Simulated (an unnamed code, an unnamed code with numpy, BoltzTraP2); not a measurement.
MgO, space group P-6m2: hole mobility against temperature.

Level of theory: DFT PBEsol, scalar-relativistic, plane waves, PAW, in the unnamed code with numpy post-processing. Run with masses from DFT PBEsol, scalar-relativistic, plane waves, PAW, coupling from DFT PBEsol, scalar-relativistic, plane waves, PAW, ε∞ 3.469, ε static 13.26, LO energy 80.16 meV, effective (Hellwarth-Biaggio B), longitudinal modulus 410.4 GPa, potential reference deepest semicore band, electron DOS mass 0.302 m_e, one valley and band, electron conductivity mass 0.302 m_e, electron valleys or bands 1, electron deformation potential 4.81 eV (0.5 at least), hole DOS mass 4.05 m_e, one valley and band, hole conductivity mass 1.29 m_e, hole valleys or bands 2. The relaxation-time mobilities include in-scattering, computed again from the inputs after a first pass without it. The continuum model cannot tell whether a carrier traps itself on a few atoms, as holes do in many halides and oxides. Two models stand side by side: the polaron model dresses the carrier and counts polar modes alone, while the relaxation-time model keeps the bare mass and adds acoustic and impurity scattering, so their mobilities need not agree. Hellwarth's formula also reads low where kT is well under the phonon energy, by about 3kT/2ħω.

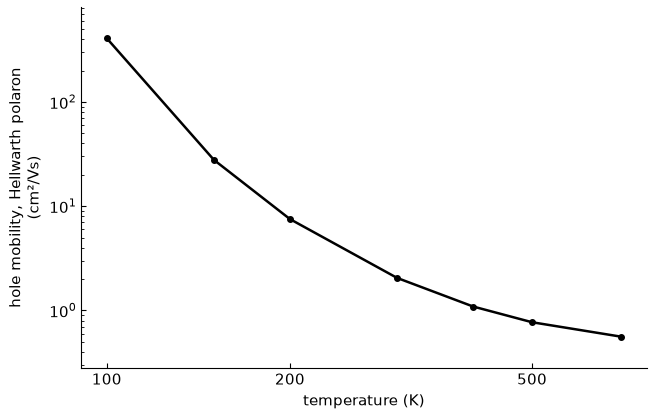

Hole mobility, Hellwarth polaron against temperature.

Q: Describe the result.

The hole mobility, Hellwarth polaron is 2.05 cm²/Vs at 300 K. More phonons scatter more, so the phonon-limited mobility falls as the temperature rises.

Models at n = N_ionised = 1e16 cm^-3; no intervalley or optical deformation scattering. The hole mobility, Hellwarth polaron by temperature:

| temperature (K) | hole mobility, Hellwarth polaron (cm²/Vs) |
| --- | --- |
| 100 | 408 |
| 150 | 27.8 |
| 200 | 7.52 |
| 300 | 2.05 |
| 400 | 1.09 |
| 500 | 0.77 |
| 700 | 0.56 |

Wall times in the study that this comes from, which may hold more runs than are used here (MgO, 2 atoms), all on 2 threads of Arm Neoverse V2, shared host:

| program | run | level | k-mesh | cutoff | dense mesh | runs | wall time |
| --- | --- | --- | --- | --- | --- | --- | --- |
| unnamed code | SCF | PBEsol | 9×9×6 | 420 eV | – | 1 | 0.66 s |
| unnamed code | cell relaxation | PBEsol | 9×9×8 | 420 eV | – | 2 | 1.9 to 7.5 s each |
| unnamed code | SCF | PBEsol | 9×9×8 | 420 eV | – | 3 | 0.82 to 11 s each |
| unnamed code | SCF, dense-mesh levels and bands, from a saved state | PBEsol | 9×9×8 | 420 eV | 18×18×18 | 1 | 4.8 s |
| unnamed code | SCF and states at listed k-points, from a saved state | PBEsol | 9×9×8 | 420 eV | – | 1 | 2.6 s |
| BoltzTraP2 | BoltzTraP2 interpolation and integration | PBEsol | – | – | 18×18×18 | 1 | 4.2 s |
| unnamed code | SCF and states at listed k-points | PBEsol | 9×9×8 | 420 eV | – | 4 | 1.2 s each |
| unnamed code | relaxation of atoms and states at listed k-points | PBEsol | 9×9×8 | 420 eV | – | 2 | 2.2 to 5.5 s each |
| unnamed code | DFPT phonons | PBEsol | 9×9×8 | 420 eV | – | 1 | 32 s |
| unnamed code | SCF | r2SCAN | 9×9×8 | 500 eV | – | 1 | 2.2 s |
| unnamed code | SCF, dense-mesh levels and bands, from a saved state | r2SCAN | 9×9×8 | 500 eV | 18×18×18 | 1 | 7.9 s |
| unnamed code | SCF and states at listed k-points, from a saved state | r2SCAN | 9×9×8 | 500 eV | – | 1 | 4.2 s |
| BoltzTraP2 | BoltzTraP2 interpolation and integration | r2SCAN | – | – | 18×18×18 | 1 | 4.3 s |

[Hosts, paths, dates, database ids (printed as entryN), source tags and the programs' standing remarks are cut or masked in the printed files.]
